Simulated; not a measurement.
# PC: a trial structure relaxed, part 2 of 3

The task: take a trial cell of PC to zero force and stress.

DFT PBE, scalar-relativistic, plane waves, PAW.

### Step 4. A loose first relaxation

Contents of input.yaml:

```yaml
crystal:
  lattice:
    - [2.34722906, -1.27905829, 0.0]
    - [2.34722906, 1.27905829, 0.0]
    - [-1.31515929, 0.0, 4.18530118]
  atoms:
    - { symbol: P, position: [0.99986798, 0.74740702, 0.12617201] }
    - { symbol: P, position: [0.25259298, 0.00013202, 0.87382799] }
    - { symbol: C, position: [0.50485599, 0.258582, 0.61794001] }
    - { symbol: C, position: [0.741418, 0.49514401, 0.38205999] }
basis:
  ecutwfc: 420
kpoints:
  mp_grid: { grid: [8, 8, 4] }
hamiltonian:
  xc: pbe
scf:
  occupations: { method: gaussian, width: 0.1 }
  lower_state_search: "off"
output:
  forces: true
  stress: true
  eigenvalues: true
relax:
  adjacent_minimum: "off"
  f_tol: 0.04
  max_steps: 70
  cell: { stress_tol: 0.4 }
```

Run with:

```
dft run input.yaml --threads 1 --pin off --max-ram 2560MiB --backend cpu --events-out ev --progress --plain --runs-dir out
```

The program printed:

```text
Warning: RAYON_NUM_THREADS=1 ignored (pool sized by the plan → 1); use --threads N
Engine: dft, aarch64-unknown-linux-gnu
Pseudopotentials: kind: paw
Pseudopotential: P, paw, valence charge 5, recommended cutoff 420 eV (normal), P.paw
Pseudopotential: C, paw, valence charge 4, recommended cutoff 420 eV (normal), C.paw
Functional definition: PBE
  parameter kappa = 0.804
  parameter beta = 0.06672455060314922
  exchange = pbe_x(kappa = kappa, mu = beta*pi^2/3)
  correlation = pbe_c(beta = beta)
Crystal: 4 atoms, lattice volume = 25.131 Å³
Basis set: ecut = 420 eV, 507 PW (Γ), exchange–correlation on 36×36×60 points (8 copies of the dense FFT grid, shifted against one another)
Bands: 13, of which v1, the nominal top of the filled ones, is band 9 counted from 1 (8 counted from 0)
Symmetry: 2 space group operations
Space group: C2 (ITA 5), of the structure as read, at distance tolerance 2.9e-5 Å
k-points: 78 of 256 (time reversal used)
Non-local potential: P, projectors of the file, l = 0: 2, l = 1: 2, l = 2: 2
Non-local potential: C, projectors of the file, l = 0: 2, l = 1: 2, l = 2: 1
PAW form: soft (Blöchl's): semilocal exchange-correlation on the pseudo side does not see the compensation charge
PAW one-centre angular grid: P, 110 points (default); XC on 64 Gauss nodes
PAW one-centre angular grid: C, 110 points (default); XC on 64 Gauss nodes
Initial density: superposition of atomic densities (neutral atoms: chi_scale 0, normalization atom), corrected by the library's trained network
Initial wavefunctions: pseudopotential atomic-orbital guess
Functional: x = pbe(κ = 0.804, μ = 0.2195149727645171), c = pbe(β = 0.06672455060314922)
SCF iter   1: F=—  HF=-1999.198735 eV  |F-HF|=—  |Δ(HF+E_count)|=         —  Δρ=2.51e-2  dr2=2.07e-1  ethr=1.77e-3  ⟨swp⟩=5.4  Hψ=6710  notcnv=0
preconditioner: auto → none  [metal: Δε(μ)=0.019 eV  Ē_g=13.734 eV  σ=0.100 eV  W_gap=0.11  n_scr=2 (ndim 8)  ℏωp=31.4 eV  f_vac=0.000  D(μ)=1.92/eV (n_scr^D=24)  sad-step TF]
SCF iter   2: F=—  HF=-1999.173056 eV  |F-HF|=—  |Δ(HF+E_count)|=   2.57e-2  Δρ=1.56e-2  dr2=8.65e-2  ethr=1.15e-3  ⟨swp⟩=1.0  Hψ=1638  notcnv=0
SCF iter   3: F=—  HF=-1999.153794 eV  |F-HF|=—  |Δ(HF+E_count)|=   1.93e-2  Δρ=1.20e-3  dr2=3.55e-4  ethr=4.81e-4  ⟨swp⟩=2.8  Hψ=1784  notcnv=0  defer=1
SCF iter   4: F=—  HF=-1999.153758 eV  |F-HF|=—  |Δ(HF+E_count)|=   3.54e-5  Δρ=4.17e-4  dr2=8.22e-5  ethr=1.97e-6  ⟨swp⟩=2.1  Hψ=1672  notcnv=0  defer=1
SCF iter   5: F=—  HF=-1999.153731 eV  |F-HF|=—  |Δ(HF+E_count)|=   2.76e-5  Δρ=8.91e-5  dr2=1.43e-6  ethr=4.56e-7  ⟨swp⟩=2.5  Hψ=1462  notcnv=0  defer=3
SCF iter   6: F=—  HF=-1999.153730 eV  |F-HF|=—  |Δ(HF+E_count)|=   2.92e-7  Δρ=3.12e-5  dr2=5.07e-7  ethr=5.56e-10  ⟨swp⟩=6.5  Hψ=5532  notcnv=0
SCF iter   7: F=-1999.153730 eV  HF=-1999.153730 eV  |F-HF|=1.94e-8  |Δ(HF+E_count)|=   1.07e-7  Δρ=6.82e-6  dr2=2.34e-8  ethr=5.56e-10  ⟨swp⟩=3.0  Hψ=4049  notcnv=0
SCF 1 converged in 7 iterations: F = -1999.153730 eV  dr2 = 2.34e-8
relax step   1: F+E_penalty+E_count = -1999.15373018 eV  Δ(F+E_penalty+E_count) = +0.000e0 eV  max|allowed force component| = 1.304e1 eV/Å  Δτ_max = 0.0000 Å  P = +216.780 GPa  Ω = 25.131 Å³  (7 SCF iters, dr2 threshold 1.00e-7 eV, accepted)
Crystal: 4 atoms, lattice volume = 28.460 Å³
Basis set: ecut = 420 eV, 567 PW (Γ), exchange–correlation on 36×36×60 points (8 copies of the dense FFT grid, shifted against one another)
Initial density: handed on by an earlier stage of this run
Initial wavefunctions: those handed on with the density
SCF iter   1: F=—  HF=-2004.031699 eV  |F-HF|=—  |Δ(HF+E_count)|=         —  Δρ=4.24e-2  dr2=1.10e0  ethr=3.10e-3  ⟨swp⟩=6.2  Hψ=6448  notcnv=0
preconditioner: auto → none  [metal: Δε(μ)=0.015 eV  Ē_g=12.879 eV  σ=0.100 eV  W_gap=0.09  n_scr=2 (ndim 8)  ℏωp=29.5 eV  f_vac=0.001  D(μ)=1.15/eV (n_scr^D=6)]
SCF iter   2: F=—  HF=-2003.797170 eV  |F-HF|=—  |Δ(HF+E_count)|=   2.35e-1  Δρ=1.13e-2  dr2=5.49e-2  ethr=3.10e-3  ⟨swp⟩=2.2  Hψ=2186  notcnv=0  defer=9
SCF iter   3: F=—  HF=-2003.784819 eV  |F-HF|=—  |Δ(HF+E_count)|=   1.24e-2  Δρ=5.76e-3  dr2=4.38e-3  ethr=3.05e-4  ⟨swp⟩=2.6  Hψ=1566  notcnv=0  defer=9
SCF iter   4: F=—  HF=-2003.783876 eV  |F-HF|=—  |Δ(HF+E_count)|=   9.43e-4  Δρ=7.98e-4  dr2=1.01e-4  ethr=2.43e-5  ⟨swp⟩=2.0  Hψ=1670  notcnv=0  defer=9
SCF iter   5: F=—  HF=-2003.783847 eV  |F-HF|=—  |Δ(HF+E_count)|=   2.87e-5  Δρ=1.30e-4  dr2=3.32e-6  ethr=5.60e-7  ⟨swp⟩=2.1  Hψ=1690  notcnv=0  defer=9
SCF iter   6: F=-2003.783847 eV  HF=-2003.783847 eV  |F-HF|=7.84e-9  |Δ(HF+E_count)|=   2.99e-7  Δρ=1.25e-5  dr2=3.50e-8  ethr=2.22e-9  ⟨swp⟩=7.1  Hψ=5274  notcnv=0
SCF 2 converged in 6 iterations: F = -2003.783847 eV  dr2 = 3.50e-8
relax step   2: F+E_penalty+E_count = -2003.78384744 eV  Δ(F+E_penalty+E_count) = -4.630e0 eV  max|allowed force component| = 5.710e0 eV/Å  Δτ_max = 0.0716 Å  P = +107.659 GPa  Ω = 28.460 Å³  energy of the carried Pulay correction = -9.912e-3 eV  (6 SCF iters, dr2 threshold 4.00e-7 eV, accepted)
Crystal: 4 atoms, lattice volume = 31.557 Å³
Basis set: ecut = 420 eV, 611 PW (Γ), exchange–correlation on 36×36×60 points (8 copies of the dense FFT grid, shifted against one another)
iter 1 solved again at ethr=2.23e-3 eV; its pass at ethr=3.10e-3 eV (dr2=4.02e-1 eV) is discarded
SCF iter   1: F=—  HF=-2006.063126 eV  |F-HF|=—  |Δ(HF+E_count)|=         —  Δρ=2.50e-2  dr2=3.94e-1  ethr=2.23e-3  ⟨swp⟩=1.0  Hψ=8007  notcnv=0
preconditioner: auto → none  [metal: Δε(μ)=0.050 eV  Ē_g=12.205 eV  σ=0.100 eV  W_gap=0.27  n_scr=2 (ndim 8)  ℏωp=28.0 eV  f_vac=0.000  D(μ)=1.17/eV (n_scr^D=2)]
SCF iter   2: F=—  HF=-2005.978992 eV  |F-HF|=—  |Δ(HF+E_count)|=   8.41e-2  Δρ=8.56e-3  dr2=3.58e-2  ethr=2.19e-3  ⟨swp⟩=2.2  Hψ=1738  notcnv=0
SCF iter   3: F=—  HF=-2005.972395 eV  |F-HF|=—  |Δ(HF+E_count)|=   6.60e-3  Δρ=4.34e-3  dr2=2.98e-3  ethr=1.99e-4  ⟨swp⟩=1.9  Hψ=1627  notcnv=0  defer=1
SCF iter   4: F=—  HF=-2005.972193 eV  |F-HF|=—  |Δ(HF+E_count)|=   2.03e-4  Δρ=8.49e-4  dr2=1.06e-4  ethr=1.66e-5  ⟨swp⟩=2.0  Hψ=1692  notcnv=0  defer=1
SCF iter   5: F=—  HF=-2005.972197 eV  |F-HF|=—  |Δ(HF+E_count)|=   4.81e-6  Δρ=1.16e-4  dr2=1.83e-6  ethr=5.90e-7  ⟨swp⟩=2.0  Hψ=1704  notcnv=0  defer=1
SCF iter   6: F=-2005.972198 eV  HF=-2005.972198 eV  |F-HF|=9.51e-9  |Δ(HF+E_count)|=   8.32e-7  Δρ=8.00e-6  dr2=9.39e-9  ethr=2.22e-9  ⟨swp⟩=5.8  Hψ=4992  notcnv=0
SCF 3 converged in 6 iterations: F = -2005.972198 eV  dr2 = 9.39e-9
relax step   3: F+E_penalty+E_count = -2005.97219822 eV  Δ(F+E_penalty+E_count) = -2.188e0 eV  max|allowed force component| = 3.975e0 eV/Å  Δτ_max = 0.0425 Å  P = +52.738 GPa  Ω = 31.557 Å³  energy of the carried Pulay correction = -1.809e-2 eV  (6 SCF iters, dr2 threshold 4.00e-7 eV, accepted)
[... from here on, the SCF cycles and remarks between the steps are left out ...]
relax step   4: F+E_penalty+E_count = -2007.87424620 eV  Δ(F+E_penalty+E_count) = -1.902e0 eV  max|allowed force component| = 3.104e0 eV/Å  Δτ_max = 0.0937 Å  P = +19.490 GPa  Ω = 34.610 Å³  energy of the carried Pulay correction = -2.534e-2 eV  (6 SCF iters, dr2 threshold 4.00e-7 eV, accepted)
relax step   5: F+E_penalty+E_count = -2009.37001401 eV  Δ(F+E_penalty+E_count) = -1.496e0 eV  max|allowed force component| = 2.311e0 eV/Å  Δτ_max = 0.1136 Å  P = +4.693 GPa  Ω = 36.652 Å³  energy of the carried Pulay correction = -2.980e-2 eV  (6 SCF iters, dr2 threshold 4.00e-7 eV, accepted)
relax step   6: F+E_penalty+E_count = -2010.20441951 eV  Δ(F+E_penalty+E_count) = -8.344e-1 eV  max|allowed force component| = 1.019e0 eV/Å  Δτ_max = 0.1107 Å  P = +1.600 GPa  Ω = 37.635 Å³  energy of the carried Pulay correction = -3.185e-2 eV  (6 SCF iters, dr2 threshold 4.00e-7 eV, accepted)
relax step   7: F+E_penalty+E_count = -2010.74561929 eV  Δ(F+E_penalty+E_count) = -5.412e-1 eV  max|allowed force component| = 7.382e-1 eV/Å  Δτ_max = 0.0791 Å  P = -0.302 GPa  Ω = 37.805 Å³  energy of the carried Pulay correction = -3.219e-2 eV  (6 SCF iters, dr2 threshold 4.00e-7 eV, accepted)
relax step   8: F+E_penalty+E_count = -2010.91138136 eV  Δ(F+E_penalty+E_count) = -1.658e-1 eV  max|allowed force component| = 3.677e-1 eV/Å  Δτ_max = 0.1288 Å  P = -0.037 GPa  Ω = 37.637 Å³  energy of the carried Pulay correction = -3.185e-2 eV  (7 SCF iters, dr2 threshold 4.00e-7 eV, accepted)
relax step   9: F+E_penalty+E_count = -2010.94213932 eV  Δ(F+E_penalty+E_count) = -3.076e-2 eV  max|allowed force component| = 9.762e-2 eV/Å  Δτ_max = 0.0184 Å  P = +0.523 GPa  Ω = 37.661 Å³  energy of the carried Pulay correction = -3.190e-2 eV  (6 SCF iters, dr2 threshold 4.00e-7 eV, accepted)
relax step  10: F+E_penalty+E_count = -2010.94733081 eV  Δ(F+E_penalty+E_count) = -5.191e-3 eV  max|allowed force component| = 2.624e-2 eV/Å  Δτ_max = 0.0084 Å  P = +0.045 GPa  Ω = 37.713 Å³  energy of the carried Pulay correction = -3.201e-2 eV  (5 SCF iters, dr2 threshold 4.00e-7 eV, accepted)
relax step  11: F+E_penalty+E_count = -2010.94750816 eV  Δ(F+E_penalty+E_count) = -1.773e-4 eV  max|allowed force component| = 1.559e-2 eV/Å  Δτ_max = 0.0019 Å  P = -0.017 GPa  Ω = 37.721 Å³  energy of the carried Pulay correction = -3.202e-2 eV  (4 SCF iters, dr2 threshold 4.00e-7 eV, accepted)
relax step  12: F+E_penalty+E_count = -2011.30375846 eV  Δ(F+E_penalty+E_count) = -3.563e-1 eV  max|allowed force component| = 8.942e-2 eV/Å  Δτ_max = 0.0000 Å  P = +7.003 GPa  Ω = 37.721 Å³  stress off target by 1.28e1 GPa  SCF on the basis re-selected at this cell (its energy is not comparable with the rows above)  (7 SCF iters)
relax step  13: F+E_penalty+E_count = -2011.34441606 eV  Δ(F+E_penalty+E_count) = -4.066e-2 eV  max|allowed force component| = 9.730e-2 eV/Å  Δτ_max = 0.0030 Å  P = +0.591 GPa  Ω = 38.840 Å³  energy of the carried Pulay correction = -2.398e-3 eV  (6 SCF iters, dr2 threshold 4.00e-7 eV, accepted)
relax step  14: F+E_penalty+E_count = -2011.34531562 eV  Δ(F+E_penalty+E_count) = -8.996e-4 eV  max|allowed force component| = 5.454e-2 eV/Å  Δτ_max = 0.0029 Å  P = +0.012 GPa  Ω = 38.986 Å³  energy of the carried Pulay correction = -2.747e-3 eV  (5 SCF iters, dr2 threshold 4.00e-7 eV, accepted)
relax step  15: F+E_penalty+E_count = -2011.34541322 eV  Δ(F+E_penalty+E_count) = -9.760e-5 eV  max|allowed force component| = 9.411e-3 eV/Å  Δτ_max = 0.0019 Å  P = +0.010 GPa  Ω = 39.012 Å³  energy of the carried Pulay correction = -2.812e-3 eV  (5 SCF iters, dr2 threshold 1.86e-7 eV, accepted)
Basis set: ecut = 420 eV, 749 PW (Γ), exchange–correlation on 48×48×72 points (8 copies of the dense FFT grid, shifted against one another)
iter 1 solved again at ethr=1.10e-7 eV; its pass at ethr=3.10e-3 eV (dr2=1.98e-5 eV) is discarded
SCF iter   1: F=—  HF=-2011.348576 eV  |F-HF|=—  |Δ(HF+E_count)|=         —  Δρ=1.89e-4  dr2=2.30e-6  ethr=1.10e-7  ⟨swp⟩=3.1  Hψ=9440  notcnv=0
preconditioner: auto → none  [metal: Δε(μ)=0.083 eV  Ē_g=11.986 eV  σ=0.100 eV  W_gap=0.42  n_scr=2 (ndim 8)  ℏωp=25.2 eV  f_vac=0.000  D(μ)=0.54/eV (n_scr^D=2)]
SCF iter   2: F=—  HF=-2011.348578 eV  |F-HF|=—  |Δ(HF+E_count)|=   2.20e-6  Δρ=9.36e-5  dr2=7.76e-7  ethr=1.28e-8  ⟨swp⟩=2.6  Hψ=1628  notcnv=0
SCF iter   3: F=—  HF=-2011.348579 eV  |F-HF|=—  |Δ(HF+E_count)|=   1.16e-6  Δρ=4.66e-5  dr2=5.03e-7  ethr=4.31e-9  ⟨swp⟩=2.1  Hψ=1465  notcnv=0
SCF iter   4: F=—  HF=-2011.348579 eV  |F-HF|=—  |Δ(HF+E_count)|=   2.05e-7  Δρ=8.84e-6  dr2=9.60e-9  ethr=2.79e-9  ⟨swp⟩=2.0  Hψ=1417  notcnv=0
SCF iter   5: F=-2011.348579 eV  HF=-2011.348579 eV  |F-HF|=4.54e-10  |Δ(HF+E_count)|=   1.36e-8  Δρ=1.88e-6  dr2=3.57e-10  ethr=1.42e-11  ⟨swp⟩=4.9  Hψ=3682  notcnv=0
SCF 16 converged in 5 iterations: F = -2011.348579 eV  dr2 = 3.57e-10
relax step  16: F+E_penalty+E_count = -2011.34857939 eV  Δ(F+E_penalty+E_count) = -3.166e-3 eV  max|allowed force component| = 1.030e-2 eV/Å  Δτ_max = 0.0000 Å  P = +0.038 GPa  Ω = 39.012 Å³  stress off target by 1.22e-1 GPa  SCF on the basis re-selected at this cell (its energy is not comparable with the rows above)  (5 SCF iters)
basis re-selected at this cell: Δ(F+E_penalty+E_count) = -3.166e-3 eV, ΔP = +0.028 GPa vs the last step (what re-selecting the basis moved, of the pressure what is left beyond the Pulay correction that the steps carried, after the strain that the cell walked since its last selection, with what the two solves' SCF thresholds leave and, on support functions, any second-order correction that the steps lacked; it is no measure of the basis error at this ecutwfc). The dense FFT grid was sized anew with the basis: this SCF ran on 24×24×36 points, the steps before it on 20×20×36, so part of this shift can come from that change (see relax.cell in the input reference). This SCF's stress stands 1.22e-1 GPa from its target on what of the cell is left free (relax.cell.stress_tol is 4.00e-1 GPa) and its largest allowed force component is 1.03e-2 eV/Å (relax.f_tol is 4.00e-2 eV/Å): within both
SCF converged after 5 iterations
Free energy (F): -2011.348579 eV
Harris-Foulkes:  -2011.348579 eV  (|F-HF|=4.54e-10)
Internal energy: -2011.345857 eV  (E = F + TS)
E sigma→0 (E₀):  -2011.347218 eV
Entropy (-TS):   -0.002722 eV (-0.681 meV/atom)
Fermi energy:    13.913075 eV
--- Per-component energies (eV) ---
  E_band       = 81.053663
  E_kinetic    = 327.854603
  E_local      = -200.617710  (includes V_loc(G=0)·N_el)
  E_nonlocal   = 118.732747
  E_hartree    = 54.032561
  E_xc         = -222.747001
  E_vxc        = -245.745859  (∫ρ·V_xc dr)
  E_paw        = -1336.106537  (= ΣΔE_a)
  E_vpaw       = -27.235355  (= ΣTr[D̂ρ^β])
  E_aug_tail   = 0.000021  (compensation charges beyond the density's cutoff)
  E_ewald      = -752.494542
  E_smearing   = -0.002722  (= −TS)
  E_closure    = -0.000000  (closes the sum)
  Σ components = -2011.348579   (vs F -2011.348579, Δ=0.00e0)
--- Forces (eV/Å), atoms counted from 1 ---
  atom   1  P     -0.00105515     0.00000702     0.00533341
  atom   2  P      0.00105515     0.00000702    -0.00533341
  atom   3  C     -0.00171180    -0.00000704     0.01030040
  atom   4  C      0.00171180    -0.00000704    -0.01030040
  max |Σ_I F_I| component: 3.72e-8 eV/Å
--- Stress (GPa, compression-positive) ---
        0.047698       0.000000       0.064223
        0.000000      -0.001560      -0.000000
        0.064222      -0.000000       0.067161
  P = ⅓ Tr σ = 0.0378 GPa (0.378 kbar)
--- Band table (eV; the first three rows and the last of 78) ---
  k-point 0: bands = ["-6.4531", "-2.4056", "-0.0722", "8.7016", "8.7058", "9.6954", "11.2340", "11.2394", "14.6995", "15.0020", "15.0053", "15.5216", "16.3740"]
  k-point 1: bands = ["-6.1464", "-3.6765", "1.7075", "7.9714", "8.7979", "8.8024", "11.1281", "11.1325", "14.7023", "14.7057", "14.8432", "16.1502", "16.6591"]
  k-point 2: bands = ["-5.4477", "-4.9160", "4.0513", "5.5117", "8.9072", "8.9122", "10.9999", "11.0031", "14.4875", "14.4916", "15.0616", "15.8687", "17.4727"]
  k-point 77: bands = ["-2.5253", "-0.6561", "0.2429", "1.2265", "6.1575", "7.0831", "8.2218", "9.0113", "9.3110", "14.3987", "14.5339", "15.6595", "17.3433"]
--- Relaxed structure (14 steps of the walk, 14 accepted, 2 SCFs on fresh bases) ---
  F+E_penalty+E_count = -2011.34857939 eV   max|allowed force component| = 1.030e-2 eV/Å   (the final SCF, on the basis selected at the relaxed cell)
  cell:  # Å, volume = 39.0122 Å³
    - [2.5769345349859956, -1.5052741804909002, 0.3907178863311479]
    - [2.5769345349859956, 1.5052741804909002, 0.3907178863311478]
    - [-0.7471820252173443, -1.6323312695969624e-16, 4.915356742116209]
  atoms:
    - { symbol: P, position: [0.9580099538955952, 0.7086422829546022, 0.1819994209003771] }
    - { symbol: P, position: [0.2913577170453979, 0.04199004610440474, 0.8180005790996228] }
    - { symbol: C, position: [0.6246824136116702, 0.37531513455266324, 0.6542540416089867] }
    - { symbol: C, position: [0.6246848654473366, 0.3753175863883298, 0.34574595839101324] }
```

It took 51 s on 1 thread of Arm Neoverse V2, shared host; peak memory 0.34 GiB.

The steps of the relaxation:

| step | energy from step 1 (eV/cell) | largest force component (eV/Å) | pressure (GPa) | volume (Å³) |
| --- | --- | --- | --- | --- |
| 1 | 0.0000 | 13.0442 | 216.78 | 25.13 |
| 2 | -4.6301 | 5.7104 | 107.66 | 28.46 |
| 3 | -6.8185 | 3.9746 | 52.74 | 31.56 |
| 4 | -8.7205 | 3.1038 | 19.49 | 34.61 |
| 5 | -10.2163 | 2.3110 | 4.69 | 36.65 |
| 6 | -11.0507 | 1.0186 | 1.60 | 37.63 |
| 7 | -11.5919 | 0.7382 | -0.30 | 37.81 |
| 8 | -11.7577 | 0.3677 | -0.04 | 37.64 |
| 9 | -11.7884 | 0.0976 | 0.52 | 37.66 |
| 10 | -11.7936 | 0.0262 | 0.05 | 37.71 |
| 11 | -11.7938 | 0.0156 | -0.02 | 37.72 |
| 12 | -12.1500 | 0.0894 | 7.00 | 37.72 |
| 13 | -12.1907 | 0.0973 | 0.59 | 38.84 |
| 14 | -12.1916 | 0.0545 | 0.01 | 38.99 |
| 15 | -12.1917 | 0.0094 | 0.01 | 39.01 |
| 16 | -12.1948 | 0.0103 | 0.04 | 39.01 |

Step 1 is the start. Steps 12, 16 each repeat the geometry before them on a plane-wave basis chosen anew, so the energy can jump there without any move.

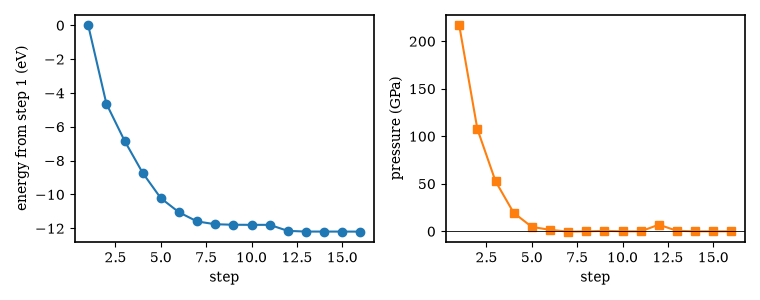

Energy and pressure along the relaxation.

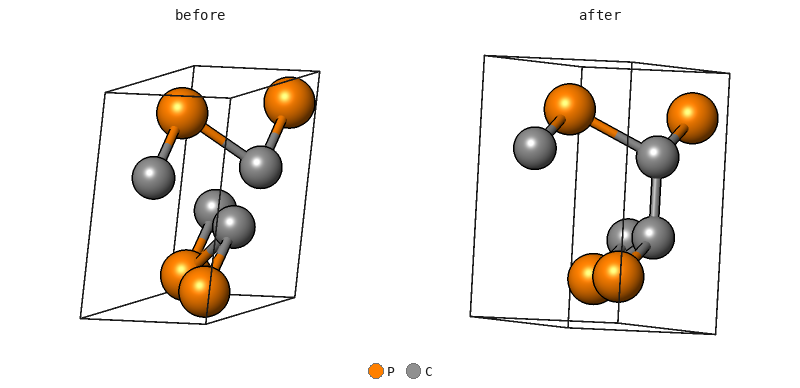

The structure before (left) and after (right) the relaxation, drawn at the same scale.

Lengths and angles in the start's conventional setting:

|  | before | after | change |
| --- | --- | --- | --- |
| a (Å) | 4.694 | 5.213 | +11.0 % |
| b (Å) | 2.558 | 3.011 | +17.7 % |
| c (Å) | 4.387 | 4.972 | +13.3 % |
| β (°) | 107.44 | 90.02 | -16.2 % |
| volume (Å³/atom) | 6.28 | 9.75 | +55.2 % |
| shortest distance (Å) | 1.730 | 1.534 | -11.3 % |
| space group (0.01 Å) | C2 | P-3m1 | changed |

### Step 5. Spin check on a coarse mesh

Contents of input.yaml:

```yaml
crystal:
  lattice:
    - [3.010191323, 0.0, 0.0]
    - [-1.5050956615, 2.6069021559, 0.0]
    - [0.0, 0.0, 4.9718218875]
  atoms:
    - { symbol: P, position: [0.6666666667, 0.3333333333, 0.1819994209] }
    - { symbol: P, position: [0.3333333333, 0.6666666667, 0.8180005791] }
    - { symbol: C, position: [0.0, 0.0, 0.6542540416], spin: 1.0 }
    - { symbol: C, position: [0.0, 0.0, 0.3457459584], spin: 1.0 }
basis:
  ecutwfc: 420
kpoints:
  mp_grid: { grid: [6, 6, 4] }
hamiltonian:
  xc: pbe
scf:
  occupations: { method: gaussian, width: 0.1 }
  lower_state_search: "off"
output:
  forces: true
  stress: true
  eigenvalues: true
  populations: true
magnetization:
  spin_polarized: true
```

Run with:

```
dft run input.yaml --threads 1 --pin off --max-ram 2560MiB --backend cpu --events-out ev --progress --plain --runs-dir out
```

The program printed, cut to the lines that bear on the results:

```text
[...]
SCF converged after 15 iterations
Magnetization: -0.0000 μB (9.0000 up, 9.0000 down)
Absolute magnetization: 0.0000 μB (∫|ρ↑−ρ↓|, with the PAW one-centre terms)
Spin contamination: 0.0000 ħ² per cell (⟨S²⟩ above its minimum at these occupations)
[...]
--- Band table (eV; the first three rows and the last of 48) ---
  k-point 0 ↑: bands = ["-6.4543", "-2.4043", "-0.0771", "8.7016", "8.7016", "9.6920", "11.2357", "11.2357", "14.6984", "15.0019", "15.0019", "15.5179", "16.3741", "17.6667"]
[...]
--- Löwdin populations: 4 sites ---
  site symbol       q [e]    m [muB]
     0      P      4.3142    -0.0000
     1      P      4.3142    -0.0000
     2      C      4.5515     0.0000
     3      C      4.5515     0.0000
  spilling = 0.014915 (of n_electrons = 18.000000)
```

It took 3.2 s on 1 thread of Arm Neoverse V2, shared host; peak memory 0.28 GiB.

Per atom:

| atom | Löwdin electrons |
| --- | --- |
| P1 | 4.31 |
| P2 | 4.31 |
| C3 | 4.55 |
| C4 | 4.55 |

The Löwdin counts miss 0.27 of the 18 electrons, which the atomic orbitals do not span, so they are no charges.

The same cell is solved with trial moments on C. The largest site moment that stays is 0.00 μB and the cell's total 0.00 μB. The workflow keeps spin only above 0.25 μB on a site, so the next run goes without spin.

(Continued in part 3 of 3.)
